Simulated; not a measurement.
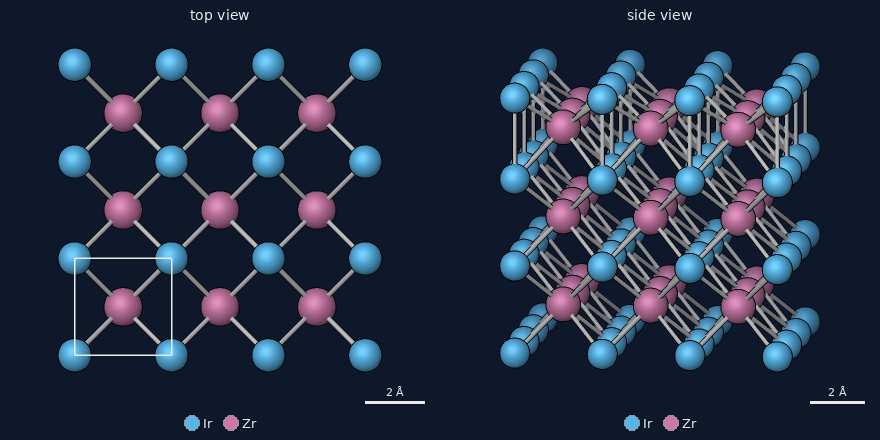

ZrIr(100) (Pm-3m bulk, 7 atomic planes (those closer than 0.6 Å count as one), 10 Å, Ir-terminated, slab composition Ir4Zr3), seen from above and from the side.

Theory: DFT PBE, scalar-relativistic, plane waves, PAW. Cutoff 420 eV, 15 × 15 k-points, Gaussian smearing 0.1 eV, dipole correction. The slab is a cut without reconstruction beyond its cell, at the source's lattice constants, with its lower half held fixed and the rest relaxed. No spin polarisation. Spin–orbit coupling is left out; with Ir it can shift levels and gaps. The run warns that the functional's potential is rough in the thin density of the vacuum, where the tip is; weak contrasts and barriers may feel it. On this mesh the free atoms still feel up to 0.26 eV/Å.

Images follow the Tersoff–Hamann model: the current is the local density of the sample's states between the Fermi level and the bias, at the tip's centre. Bias windows are sharp sums over the levels of the k mesh.

Input file:

```yaml
crystal:
  lattice:
    - [3.318, 0.0, 0.0]
    - [0.0, 3.318, 0.0]
    - [0.0, 0.0, 26.95400009]
  atoms:
    - { symbol: Ir, position: [0.0, 0.0, 0.3153520803] }
    - { symbol: Zr, position: [0.5, 0.5, 0.3769013868] }
    - { symbol: Ir, position: [0.0, 0.0, 0.4384506934] }
    - { symbol: Zr, position: [0.5, 0.5, 0.500913145] }
    - { symbol: Ir, position: [0.0, 0.0, 0.5612324494] }
    - { symbol: Zr, position: [0.5, 0.5, 0.6267844424] }
    - { symbol: Ir, position: [0.0, 0.0, 0.6752328019] }
basis:
  ecutwfc: 420.0
  fft_grid_basis: typed
kpoints:
  mp_grid: { grid: [15, 15, 1] }
hamiltonian:
  xc: pbe
  pseudopotentials: { kind: paw }
scf:
  occupations: { method: gaussian, width: 0.1 }
output:
  forces: true
  eigenvalues: true
  band_densities:
    - { e_range: [-2.0, -1.0] }
    - { e_range: [-1.0, -0.5] }
    - { e_range: [-0.5, -0.25] }
    - { e_range: [-0.25, 0.0] }
    - { e_range: [0.0, 0.25] }
    - { e_range: [0.25, 0.5] }
    - { e_range: [0.5, 1.0] }
    - { e_range: [1.0, 1.5] }
  band_residual_tolerance: 1.0e-05
  write_potential: true
  elf: true
  write_density: true
  volumetric_format: npy
efield:
  axis: 3
  dipole_correction: true
  ramp_width: 0.04
checkpoint:
  read: start.run
  write: ck
  compress: false
  write_wavefunctions: false
  write_every: 100000
```

Launched as:

```sh
dft run input.yaml --threads 1 --pin off --max-ram 2211MiB --backend cpu --events-out ev --progress --plain --runs-dir out
```

Cost without the relaxation before it: 5.4 min on 1 thread of Arm Neoverse N1, on a shared host, peak memory 0.86 GiB.

What does a constant-current image at a set point of 1.4 × 10⁻⁵ e/Å³ show at −1.00 V?

The brightest spots lie over the top Ir atoms; the darkest points are over the Zr atoms 1.3 Å below the top plane. The corrugation is 12 pm at a mean tip height of 4.5 Å.

Predict the constant-current image at a set point of 2.7 × 10⁻⁵ e/Å³ at +1.00 V.

The brightest spots lie over the top Ir atoms; the darkest points are over the Zr atoms 1.3 Å below the top plane. The corrugation is 12 pm at a mean tip height of 4.5 Å.

The computed images, with the atoms seen from above drawn over one corner (deeper ones smaller):

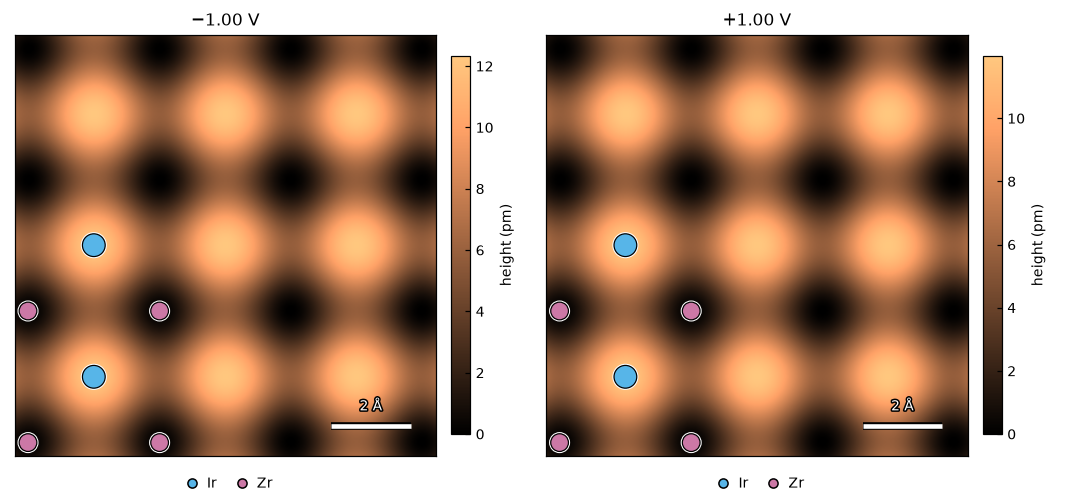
